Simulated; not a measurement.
# NH (triplet): PBE, r2SCAN, PBE0 over a scan of the distance N1–H2, aug-cc-pVDZ, part 2 of 3

Gaussian basis; aug-cc-pVDZ, all electrons in the functionals. Earlier steps stand in the parts before.

**15. r2SCAN, 1.040 Å**

File in.yaml:

```yaml
crystal:
  periodic: [false, false, false]
  atoms:
    - {symbol: N, position_ang: [0.000000, 0.000000, 0.000000]}
    - {symbol: H, position_ang: [0.000000, 0.000000, 1.039652]}
basis:
  gaussian: {orbitals: aug-cc-pVDZ}
magnetization: {spin_polarized: true, initial_magnetization: 2}
hamiltonian: {xc: {name: r2SCAN}}
output: {forces: true}
```

Run with:

```console
$ dft run in.yaml --threads 1 --pin off --events-out ev --progress --plain --max-ram 2393MiB
```

Log, shortened:

```text
Functional definition: r2SCAN
  name "r2SCAN"
  cite "Furness, Kaplan, Ning, Perdew & Sun, J. Phys. Chem. Lett. 11, 8208 (2020) doi:10.1021/acs.jpclett.0c02405"
  cite "Furness, Kaplan, Ning, Perdew & Sun, J. Phys. Chem. Lett. 11, 9248 (2020) doi:10.1021/acs.jpclett.0c03077"
  parent r2scan
[...]
296 factors; their error is unknown
[...]
mean field -1502.13115911 eV, -55.2023019164 hartree, gradient 3.8e-5 eV, S^2 2.008745; 0 other end points of the search recorded, 0 dependent functions left out
[...]
reference -1502.13118123 eV, -55.2023027292 hartree; 5, 3 occupied and 27, 29 virtual orbitals, 296 factors
Total energy: -1502.13118123 eV, -55.2023027292 hartree
Atom 0 at     0.000000     0.000000     0.000000 Å, force     0.000000    -0.000000    -0.304511 eV/Å
Atom 1 at     0.000000     0.000000     1.039652 Å, force    -0.000000     0.000000     0.304511 eV/Å
Dipole moment:    -0.000000    -0.000000     0.316697 e Å
```

Wall time 1.4 s (1 thread of Arm Neoverse N1, shared host).

From the report: ⟨S²⟩ of the determinant 2.009 (pure triplet: 2.00).

**16. r2SCAN, 1.153 Å**

Edit in.yaml of step 15 so:

```diff
@@ -4,3 +4,3 @@
     - {symbol: N, position_ang: [0.000000, 0.000000, 0.000000]}
-    - {symbol: H, position_ang: [0.000000, 0.000000, 1.039652]}
+    - {symbol: H, position_ang: [0.000000, 0.000000, 1.153000]}
 basis:
```

Launched as before.

Log, shortened:

```text
Functional definition: r2SCAN
  name "r2SCAN"
  cite "Furness, Kaplan, Ning, Perdew & Sun, J. Phys. Chem. Lett. 11, 8208 (2020) doi:10.1021/acs.jpclett.0c02405"
  cite "Furness, Kaplan, Ning, Perdew & Sun, J. Phys. Chem. Lett. 11, 9248 (2020) doi:10.1021/acs.jpclett.0c03077"
  parent r2scan
[...]
296 factors; their error is unknown
[...]
mean field -1501.97145821 eV, -55.1964330165 hartree, gradient 1.0e-5 eV, S^2 2.010637; 0 other end points of the search recorded, 0 dependent functions left out
[...]
reference -1501.97147941 eV, -55.1964337954 hartree; 5, 3 occupied and 27, 29 virtual orbitals, 296 factors
Total energy: -1501.97147941 eV, -55.1964337954 hartree
Atom 0 at     0.000000     0.000000     0.000000 Å, force     0.000000    -0.000000     2.736821 eV/Å
Atom 1 at     0.000000     0.000000     1.153000 Å, force    -0.000000     0.000000    -2.736821 eV/Å
Dipole moment:     0.000000     0.000000     0.295381 e Å
```

Run time: 1.4 s. Hardware: 1 thread of Arm Neoverse N1, shared host.

From the report: ⟨S²⟩ of the determinant 2.011 (pure triplet: 2.00).

From 1.040 Å: +15.4 kJ/mol.

**17. r2SCAN, 1.294 Å**

File in.yaml:

```yaml
crystal:
  periodic: [false, false, false]
  atoms:
    - {symbol: N, position_ang: [0.000000, 0.000000, 0.000000]}
    - {symbol: H, position_ang: [0.000000, 0.000000, 1.294000]}
basis:
  gaussian: {orbitals: aug-cc-pVDZ}
magnetization: {spin_polarized: true, initial_magnetization: 2}
hamiltonian: {xc: {name: r2SCAN}}
```

The command is unchanged.

Log, shortened:

```text
Functional definition: r2SCAN
  name "r2SCAN"
  cite "Furness, Kaplan, Ning, Perdew & Sun, J. Phys. Chem. Lett. 11, 8208 (2020) doi:10.1021/acs.jpclett.0c02405"
  cite "Furness, Kaplan, Ning, Perdew & Sun, J. Phys. Chem. Lett. 11, 9248 (2020) doi:10.1021/acs.jpclett.0c03077"
  parent r2scan
[...]
296 factors; their error is unknown
[...]
mean field -1501.45921652 eV, -55.1776084815 hartree, gradient 2.9e-5 eV, S^2 2.017172; 0 other end points of the search recorded, 0 dependent functions left out
reference -1501.45923673 eV, -55.1776092241 hartree; 5, 3 occupied and 27, 29 virtual orbitals, 296 factors
Total energy: -1501.45923673 eV, -55.1776092241 hartree
```

Wall time 1.4 s (1 thread of Arm Neoverse N1, shared host).

From the report: ⟨S²⟩ of the determinant 2.017 (pure triplet: 2.00).

From 1.040 Å: +64.8 kJ/mol.

**18. r2SCAN, 1.407 Å**

File in.yaml:

```yaml
crystal:
  periodic: [false, false, false]
  atoms:
    - {symbol: N, position_ang: [0.000000, 0.000000, 0.000000]}
    - {symbol: H, position_ang: [0.000000, 0.000000, 1.407000]}
basis:
  gaussian: {orbitals: aug-cc-pVDZ}
magnetization: {spin_polarized: true, initial_magnetization: 2}
hamiltonian: {xc: {name: r2SCAN}}
output: {forces: true}
```

Launched as before.

Log, shortened:

```text
Functional definition: r2SCAN
  name "r2SCAN"
  cite "Furness, Kaplan, Ning, Perdew & Sun, J. Phys. Chem. Lett. 11, 8208 (2020) doi:10.1021/acs.jpclett.0c02405"
  cite "Furness, Kaplan, Ning, Perdew & Sun, J. Phys. Chem. Lett. 11, 9248 (2020) doi:10.1021/acs.jpclett.0c03077"
  parent r2scan
[...]
296 factors; their error is unknown
[...]
mean field -1500.95897719 eV, -55.1592250253 hartree, gradient 5.1e-5 eV, S^2 2.032677; 0 other end points of the search recorded, 0 dependent functions left out
[...]
reference -1500.95899714 eV, -55.1592257584 hartree; 5, 3 occupied and 27, 29 virtual orbitals, 296 factors
Total energy: -1500.95899714 eV, -55.1592257584 hartree
Atom 0 at     0.000000     0.000000     0.000000 Å, force    -0.000000     0.000000     4.514578 eV/Å
Atom 1 at     0.000000     0.000000     1.407000 Å, force     0.000000    -0.000000    -4.514578 eV/Å
Dipole moment:     0.000000     0.000000     0.236157 e Å
```

Wall time 1.4 s (1 thread of Arm Neoverse N1, shared host).

From the report: ⟨S²⟩ of the determinant 2.033 (pure triplet: 2.00).

From 1.040 Å: +113.1 kJ/mol.

**19. r2SCAN, 1.626 Å**

File in.yaml:

```yaml
crystal:
  periodic: [false, false, false]
  atoms:
    - {symbol: N, position_ang: [0.000000, 0.000000, 0.000000]}
    - {symbol: H, position_ang: [0.000000, 0.000000, 1.626000]}
basis:
  gaussian: {orbitals: aug-cc-pVDZ}
magnetization: {spin_polarized: true, initial_magnetization: 2}
hamiltonian: {xc: {name: r2SCAN}}
```

Launched as before.

Log, shortened:

```text
Functional definition: r2SCAN
  name "r2SCAN"
  cite "Furness, Kaplan, Ning, Perdew & Sun, J. Phys. Chem. Lett. 11, 8208 (2020) doi:10.1021/acs.jpclett.0c02405"
  cite "Furness, Kaplan, Ning, Perdew & Sun, J. Phys. Chem. Lett. 11, 9248 (2020) doi:10.1021/acs.jpclett.0c03077"
  parent r2scan
[...]
296 factors; their error is unknown
[...]
mean field -1500.03333548 eV, -55.1252083197 hartree, gradient 1.1e-5 eV, S^2 2.175529; 0 other end points of the search recorded, 0 dependent functions left out
reference -1500.03335642 eV, -55.1252090893 hartree; 5, 3 occupied and 27, 29 virtual orbitals, 296 factors
Total energy: -1500.03335642 eV, -55.1252090893 hartree
```

Run time: 1.3 s. Hardware: 1 thread of Arm Neoverse N1, shared host.

From the report: ⟨S²⟩ of the determinant 2.176 (pure triplet: 2.00).

From 1.040 Å: +202.4 kJ/mol.

**20. r2SCAN, 1.952 Å**

Edit in.yaml of step 19 so:

```diff
@@ -4,3 +4,3 @@
     - {symbol: N, position_ang: [0.000000, 0.000000, 0.000000]}
-    - {symbol: H, position_ang: [0.000000, 0.000000, 1.626000]}
+    - {symbol: H, position_ang: [0.000000, 0.000000, 1.952000]}
 basis:
```

Launched as before.

Log, shortened:

```text
Functional definition: r2SCAN
  name "r2SCAN"
  cite "Furness, Kaplan, Ning, Perdew & Sun, J. Phys. Chem. Lett. 11, 8208 (2020) doi:10.1021/acs.jpclett.0c02405"
  cite "Furness, Kaplan, Ning, Perdew & Sun, J. Phys. Chem. Lett. 11, 9248 (2020) doi:10.1021/acs.jpclett.0c03077"
  parent r2scan
[...]
296 factors; their error is unknown
[...]
mean field -1499.18921357 eV, -55.0941874116 hartree, gradient 2.2e-5 eV, S^2 2.571298; 1 other end points of the search recorded, 0 dependent functions left out
reference -1499.18923827 eV, -55.0941883194 hartree; 5, 3 occupied and 27, 29 virtual orbitals, 296 factors
Total energy: -1499.18923827 eV, -55.0941883194 hartree
```

It took 1.7 s on 1 thread of Arm Neoverse N1, shared host.

From the report: ⟨S²⟩ of the determinant 2.571 (pure triplet: 2.00). The determinant is far from a pure spin state, so its energy mixes those of several spin states (harmless only where they are near-degenerate, as at dissociation).

From 1.040 Å: +283.9 kJ/mol.

**21. r2SCAN, 2.330 Å**

File in.yaml:

```yaml
crystal:
  periodic: [false, false, false]
  atoms:
    - {symbol: N, position_ang: [0.000000, 0.000000, 0.000000]}
    - {symbol: H, position_ang: [0.000000, 0.000000, 2.330000]}
basis:
  gaussian: {orbitals: aug-cc-pVDZ}
magnetization: {spin_polarized: true, initial_magnetization: 2}
hamiltonian: {xc: {name: r2SCAN}}
output: {forces: true}
```

Same command.

Log, shortened:

```text
Functional definition: r2SCAN
  name "r2SCAN"
  cite "Furness, Kaplan, Ning, Perdew & Sun, J. Phys. Chem. Lett. 11, 8208 (2020) doi:10.1021/acs.jpclett.0c02405"
  cite "Furness, Kaplan, Ning, Perdew & Sun, J. Phys. Chem. Lett. 11, 9248 (2020) doi:10.1021/acs.jpclett.0c03077"
  parent r2scan
[...]
296 factors; their error is unknown
[...]
mean field -1498.77984103 eV, -55.0791432485 hartree, gradient 3.3e-5 eV, S^2 2.837787; 1 other end points of the search recorded, 0 dependent functions left out
[...]
reference -1498.77986866 eV, -55.0791442637 hartree; 5, 3 occupied and 27, 29 virtual orbitals, 296 factors
Total energy: -1498.77986866 eV, -55.0791442637 hartree
Atom 0 at     0.000000     0.000000     0.000000 Å, force    -0.000000     0.000000     0.620984 eV/Å
Atom 1 at     0.000000     0.000000     2.330000 Å, force     0.000000     0.000000    -0.620984 eV/Å
Dipole moment:    -0.000000    -0.000000     0.041641 e Å
```

It took 1.7 s on 1 thread of Arm Neoverse N1, shared host.

From the report: ⟨S²⟩ of the determinant 2.838 (pure triplet: 2.00). The determinant is far from a pure spin state, so its energy mixes those of several spin states (harmless only where they are near-degenerate, as at dissociation).

From 1.040 Å: +323.4 kJ/mol.

**22. r2SCAN, 2.797 Å**

Edit in.yaml of step 21 so:

```diff
@@ -4,3 +4,3 @@
     - {symbol: N, position_ang: [0.000000, 0.000000, 0.000000]}
-    - {symbol: H, position_ang: [0.000000, 0.000000, 2.330000]}
+    - {symbol: H, position_ang: [0.000000, 0.000000, 2.797000]}
 basis:
```

Launched as before.

Log, shortened:

```text
Functional definition: r2SCAN
  name "r2SCAN"
  cite "Furness, Kaplan, Ning, Perdew & Sun, J. Phys. Chem. Lett. 11, 8208 (2020) doi:10.1021/acs.jpclett.0c02405"
  cite "Furness, Kaplan, Ning, Perdew & Sun, J. Phys. Chem. Lett. 11, 9248 (2020) doi:10.1021/acs.jpclett.0c03077"
  parent r2scan
[...]
296 factors; their error is unknown
[...]
mean field -1498.61655697 eV, -55.0731426698 hartree, gradient 6.9e-5 eV, S^2 2.961414; 1 other end points of the search recorded, 0 dependent functions left out
[...]
reference -1498.61658666 eV, -55.0731437611 hartree; 5, 3 occupied and 27, 29 virtual orbitals, 296 factors
Total energy: -1498.61658666 eV, -55.0731437611 hartree
Atom 0 at     0.000000     0.000000     0.000000 Å, force    -0.000000     0.000000     0.175021 eV/Å
Atom 1 at     0.000000     0.000000     2.797000 Å, force     0.000000     0.000000    -0.175021 eV/Å
Dipole moment:     0.000000     0.000000     0.015493 e Å
```

Wall time 1.7 s (1 thread of Arm Neoverse N1, shared host).

From the report: ⟨S²⟩ of the determinant 2.961 (pure triplet: 2.00). The determinant is far from a pure spin state, so its energy mixes those of several spin states (harmless only where they are near-degenerate, as at dissociation).

From 1.040 Å: +339.1 kJ/mol.

**23. r2SCAN, 3.523 Å**

Edit in.yaml of step 22 so:

```diff
@@ -4,3 +4,3 @@
     - {symbol: N, position_ang: [0.000000, 0.000000, 0.000000]}
-    - {symbol: H, position_ang: [0.000000, 0.000000, 2.797000]}
+    - {symbol: H, position_ang: [0.000000, 0.000000, 3.523000]}
 basis:
```

Same command.

Log, shortened:

```text
Functional definition: r2SCAN
  name "r2SCAN"
  cite "Furness, Kaplan, Ning, Perdew & Sun, J. Phys. Chem. Lett. 11, 8208 (2020) doi:10.1021/acs.jpclett.0c02405"
  cite "Furness, Kaplan, Ning, Perdew & Sun, J. Phys. Chem. Lett. 11, 9248 (2020) doi:10.1021/acs.jpclett.0c03077"
  parent r2scan
[...]
296 factors; their error is unknown
[...]
mean field -1498.55947469 eV, -55.0710449347 hartree, gradient 1.8e-5 eV, S^2 2.999483; 0 other end points of the search recorded, 0 dependent functions left out
[...]
reference -1498.55950689 eV, -55.0710461181 hartree; 5, 3 occupied and 27, 29 virtual orbitals, 296 factors
Total energy: -1498.55950689 eV, -55.0710461181 hartree
Atom 0 at     0.000000     0.000000     0.000000 Å, force    -0.000000     0.000000     0.026690 eV/Å
Atom 1 at     0.000000     0.000000     3.523000 Å, force     0.000000    -0.000000    -0.026690 eV/Å
Dipole moment:    -0.000000    -0.000000     0.002453 e Å
```

Wall time 1.4 s (1 thread of Arm Neoverse N1, shared host).

From the report: ⟨S²⟩ of the determinant 2.999 (pure triplet: 2.00). The determinant is far from a pure spin state, so its energy mixes those of several spin states (harmless only where they are near-degenerate, as at dissociation).

From 1.040 Å: +344.6 kJ/mol.

**24. PBE0, 0.830 Å**

File in.yaml:

```yaml
crystal:
  periodic: [false, false, false]
  atoms:
    - {symbol: N, position_ang: [0.000000, 0.000000, 0.000000]}
    - {symbol: H, position_ang: [0.000000, 0.000000, 0.830000]}
basis:
  gaussian: {orbitals: aug-cc-pVDZ}
magnetization: {spin_polarized: true, initial_magnetization: 2}
hamiltonian: {xc: {name: PBE0}}
output: {forces: true, orbitals: {seedname: orbitals}}
```

Launched as before.

Log, shortened:

```text
Functional definition: PBE0
  name "PBE0"
  cite "Adamo & Barone, J. Chem. Phys. 110, 6158 (1999) doi:10.1063/1.478522"
  cite "Perdew, Burke & Ernzerhof, Phys. Rev. Lett. 77, 3865 (1996) doi:10.1103/PhysRevLett.77.3865"
  parent pbe
[...]
313 factors; integrals over basis functions are off by at most 8.8e-4 eV
[...]
mean field -1499.77518080 eV, -55.1157213105 hartree, gradient 3.8e-5 eV, S^2 2.005128; 0 other end points of the search recorded, 0 dependent functions left out
[...]
reference -1499.77522141 eV, -55.1157228026 hartree; 5, 3 occupied and 27, 29 virtual orbitals, 313 factors
Total energy: -1499.77522141 eV, -55.1157228026 hartree
Atom 0 at     0.000000     0.000000     0.000000 Å, force     0.000000     0.000000   -16.976701 eV/Å
Atom 1 at     0.000000     0.000000     0.830000 Å, force    -0.000000     0.000000    16.976701 eV/Å
Dipole moment:     0.000000    -0.000000     0.339021 e Å
```

Wall time 0.6 s (1 thread of Arm Neoverse N1, shared host).

From the report: ⟨S²⟩ of the determinant 2.005 (pure triplet: 2.00).

Orbitals, density, ELF and potential are computed afterwards from the orbital file.

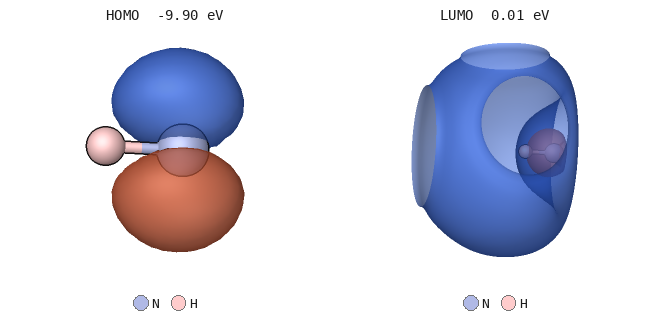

PBE0/aug-cc-pVDZ orbitals (alpha spin) near the gap, drawn at the value that encloses 70 % of each; the two colours are the two signs. The LUMO is diffuse and is cut off by the edge of the grid.

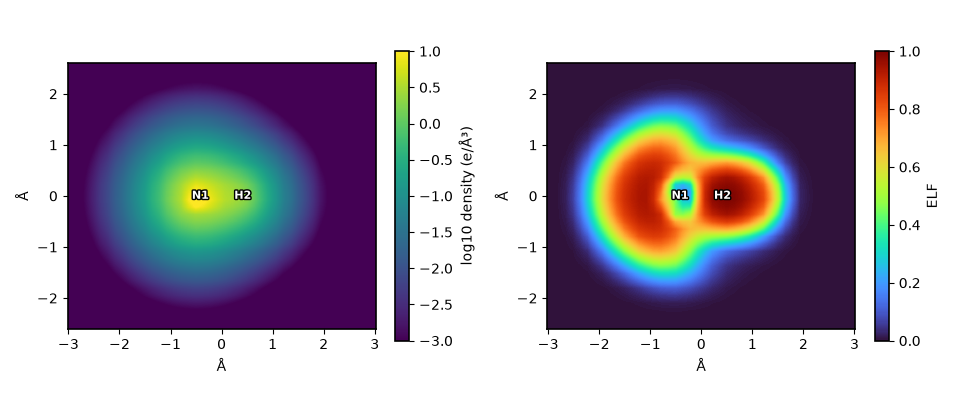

Density (left) and ELF (right) in a plane through or near 2 of the atoms.

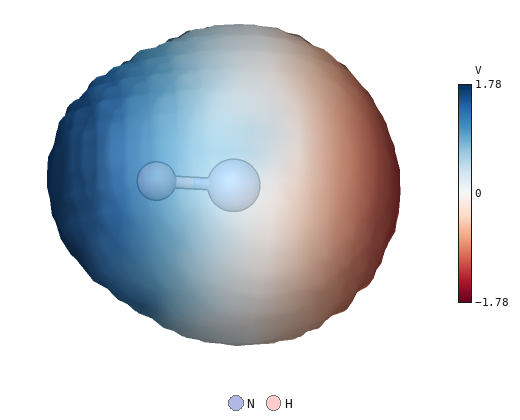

Electrostatic potential on the surface of density 0.002 e/bohr³; red is low, blue high. It runs from -1.24 V near N1 to 1.78 V near H2.

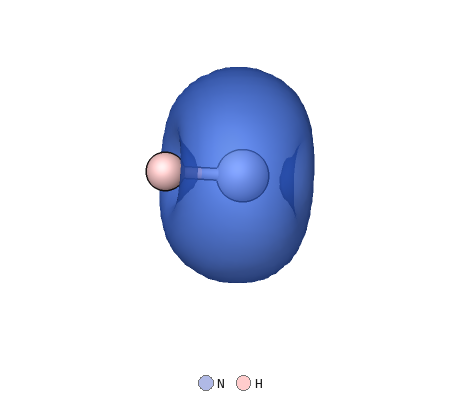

Spin density at ±0.08 e/Å³ (alpha excess blue, beta excess red).

**25. PBE0, 0.947 Å**

Edit in.yaml of step 24 so:

```diff
@@ -4,3 +4,3 @@
     - {symbol: N, position_ang: [0.000000, 0.000000, 0.000000]}
-    - {symbol: H, position_ang: [0.000000, 0.000000, 0.830000]}
+    - {symbol: H, position_ang: [0.000000, 0.000000, 0.947000]}
 basis:
```

Launched as before.

Log, shortened:

```text
Functional definition: PBE0
  name "PBE0"
  cite "Adamo & Barone, J. Chem. Phys. 110, 6158 (1999) doi:10.1063/1.478522"
  cite "Perdew, Burke & Ernzerhof, Phys. Rev. Lett. 77, 3865 (1996) doi:10.1103/PhysRevLett.77.3865"
  parent pbe
[...]
313 factors; integrals over basis functions are off by at most 1.3e-3 eV
[...]
mean field -1500.98356570 eV, -55.1601286362 hartree, gradient 4.9e-5 eV, S^2 2.005602; 0 other end points of the search recorded, 0 dependent functions left out
[...]
reference -1500.98360392 eV, -55.1601300407 hartree; 5, 3 occupied and 27, 29 virtual orbitals, 313 factors
Total energy: -1500.98360392 eV, -55.1601300407 hartree
Atom 0 at     0.000000     0.000000     0.000000 Å, force     0.000000    -0.000000    -5.089807 eV/Å
Atom 1 at     0.000000     0.000000     0.947000 Å, force    -0.000000     0.000000     5.089807 eV/Å
Dipole moment:    -0.000000    -0.000000     0.329923 e Å
```

Wall time 0.63 s (1 thread of Arm Neoverse N1, shared host).

From the report: ⟨S²⟩ of the determinant 2.006 (pure triplet: 2.00).

(Part 2 of 3 ends here.)
